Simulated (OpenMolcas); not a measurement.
## Multiconfigurational calculation for Bi⁴⁺

- system: Bi⁴⁺.
- method: state-averaged SS-CASPT2, IPEA shift 0.75, sigma2 shift 0.3 hartree, closed shells 4f 5s 5p 5d correlated, active space 1 electron in the shells 6s 6p, basis ANO-RCC-VDZ, DKH2 scalar Hamiltonian, spin-orbit coupling by RASSI with atomic mean-field integrals (OpenMolcas)

### Input file
```
&GATEWAY
Coord
1

Bi 0.0 0.0 0.0
Basis=ANO-RCC-VDZ
Group=XYZ
NoMove
AngMom=0.0 0.0 0.0
AMFI
&SEWARD
&RASSCF
FileOrb=start.orb
Symmetry=1
Spin=2
nActEl=1 0 0
Inactive=20 19
Ras2=1 3
CIRoot=1 1 1
SDav=1
CIMx=300
Iter=120 100
PrWF=0.3
OrbListing=Nothing
MaxOrb=0
Atom
>>> COPY $Project.JobIph JOB001
&RASSCF
FileOrb=start.orb
Symmetry=2
Spin=2
nActEl=1 0 0
Inactive=20 19
Ras2=1 3
CIRoot=3 3 1
SDav=3
CIMx=300
Iter=120 100
PrWF=0.3
OrbListing=Nothing
MaxOrb=0
Atom
>>> COPY $Project.JobIph JOB002
&RASSI
NrOfJobIphs=2 1 3
1
1 2 3
IphNames
JOB001
JOB002
EJob
SpinOrbit
DIPRint=1.0
SOCoupling=1000.0
Subsets=2
MEES
Property=10
'ANGMOM' 1 'ANGMOM' 2 'ANGMOM' 3 'MLTPL  1' 1 'MLTPL  1' 2 'MLTPL  1' 3
'AMFI' 1 'AMFI' 2 'AMFI' 3 'MLTPL  2' 6
SOProperty=3
'ANGMOM' 1 'ANGMOM' 2 'ANGMOM' 3
>>> COPY JOB001 $Project.JobIph
&CASPT2
Multistate=1 1
Frozen=14 9
IPEA=0.75
Sig2=0.3
MaxIter=60
WThr=0.0 0.3 0.05
PrWF=0.5
NoMix
>>> COPY JOB002 $Project.JobIph
&CASPT2
Multistate=3 1 2 3
Frozen=14 9
IPEA=0.75
Sig2=0.3
MaxIter=60
WThr=0.0 0.3 0.05
PrWF=0.5
NoMix
```

The file start.orb holds starting orbitals from an earlier step. A driver script formed the levels outside the program, from RASSI's spin-orbit matrix and the CASPT2 energies (for multi-state variants, the effective Hamiltonian), averaged over the components of each term or state. The log and the time are those of the CASPT2 step.

Run as:
```bash
OMP_NUM_THREADS=1 MOLCAS_MEM=2252 MOLCAS_PROJECT=a pymolcas a.inp > a.log  # once for each step of the input, in one work folder
```

### Log (extracts)
```
--- CASPT2 ---
Orbital specifications:
      -----------------------

      Symmetry species                           1   2
                                                ag  au
      Frozen orbitals                           14   9
      Inactive orbitals                          6  10
      Active orbitals                            1   3
      Secondary orbitals                         1   3
      Deleted orbitals                           0   0
      Number of basis functions                 22  25
Type of calculation                        SS-CASPT2
      Fock operator                              state-specific
      IPEA shift                                 0.75
      Real shift                                 0.00
      Imaginary shift                            0.00
      Sigma^2 regularizer                        0.30
      The input orbitals will be transformed to quasi-canonical
Reference energy:      -21506.5734707586
      E2 (Non-variational):      -0.0120565664
      Shift correction:          -0.0000000049
      E2 (Variational):          -0.0120565712
      Total energy:          -21506.5855273298
      Residual norm:              0.0000007074
      Reference weight:           0.99733
      Contributions to the CASPT2 correlation energy
      Active & Virtual Only:         -0.0000000000
      One Inactive Excited:          -0.0043712208
      Two Inactive Excited:          -0.0076853456
::    CASPT2 Root  1     Total energy: -21506.58552733
--- CASPT2 ---
Orbital specifications:
      -----------------------

      Symmetry species                           1   2
                                                ag  au
      Frozen orbitals                           14   9
      Inactive orbitals                          6  10
      Active orbitals                            1   3
      Secondary orbitals                         1   3
      Deleted orbitals                           0   0
      Number of basis functions                 22  25
Type of calculation                        MS-CASPT2
      Fock operator                              state-specific
      IPEA shift                                 0.75
      Real shift                                 0.00
      Imaginary shift                            0.00
      Sigma^2 regularizer                        0.30
      The input orbitals will be transformed to quasi-canonical
Reference energy:      -21506.0833314093
      E2 (Non-variational):      -0.0107226678
      Shift correction:           0.0000000002
      E2 (Variational):          -0.0107226676
      Total energy:          -21506.0940540769
      Residual norm:              0.0000000214
      Reference weight:           0.99736
      Contributions to the CASPT2 correlation energy
      Active & Virtual Only:         -0.0000000000
      One Inactive Excited:          -0.0025659482
      Two Inactive Excited:          -0.0081567196
Reference energy:      -21506.0833314079
      E2 (Non-variational):      -0.0107226678
      Shift correction:           0.0000000002
      E2 (Variational):          -0.0107226676
      Total energy:          -21506.0940540755
      Residual norm:              0.0000000214
      Reference weight:           0.99736
      Contributions to the CASPT2 correlation energy
      Active & Virtual Only:         -0.0000000000
      One Inactive Excited:          -0.0025659482
      Two Inactive Excited:          -0.0081567196
::    CASPT2 Root  1     Total energy: -21506.09405408
::    CASPT2 Root  2     Total energy: -21506.09405408
::    CASPT2 Root  3     Total energy: -21506.09405408
::    MS-CASPT2 Root  1     Total energy: -21506.09405408
::    MS-CASPT2 Root  2     Total energy: -21506.09405408
::    MS-CASPT2 Root  3     Total energy: -21506.09405408
```

### Spin-orbit levels, grouped by J and assigned

| Configuration | Level | E (cm⁻¹) | LS purity (%) | Landé g |
| --- | --- | --- | --- | --- |
| 6s | ²S₁/₂ | 0 | 100 | 2.002 |
| 6p | ²P°₁/₂ | 90,460 | 100 | 0.666 |
| 6p | ²P°₃/₂ | 116,600 | 100 | 1.334 |

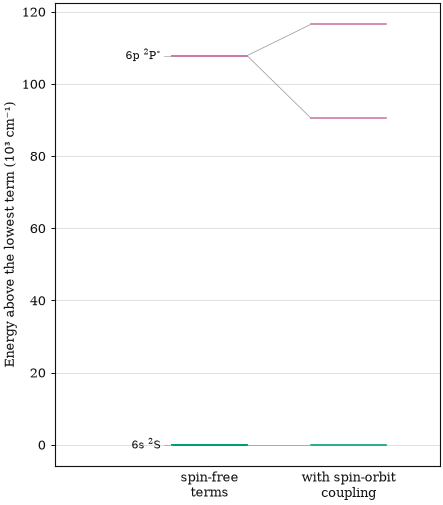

Terms of Bi V (Bi⁴⁺) without and with spin-orbit coupling; the J values are left off. 6s ²S (at 0) gives the one level J = 1/2; 6p ²P° (at 108,000 cm⁻¹) splits over 26,100 cm⁻¹ into J = 1/2, 3/2 from the bottom up (normal). The ground level lies 0 below the lowest term.

### Key numbers

| quantity | value |
| --- | --- |
| outcome | converged |
| lowest level | 6s ²S₁/₂ |
| first excited level | 6p ²P°₁/₂, 90,459 cm⁻¹ (measured: 87,754) |
| energy of the lowest spin-free term | −21506.58553 hartree |
| energy of the lowest spin-orbit level | −21506.58553 hartree |
| CASPT2 correlation energy | −0.0121 hartree |
| largest spread among components of a term | 0.0 cm⁻¹ |
| lowest reference weight | 0.997 |
| hardware | 1 thread of Arm Neoverse V1, 112 GiB of memory available, shared host |
| wall time | 0.94 s |

### Remarks

The run is of multi-state type; this report uses its single-state energies. To bear in mind: small basis contracted for the neutral atom, rough for a high charge; spin-orbit splittings of 6p ions too small.
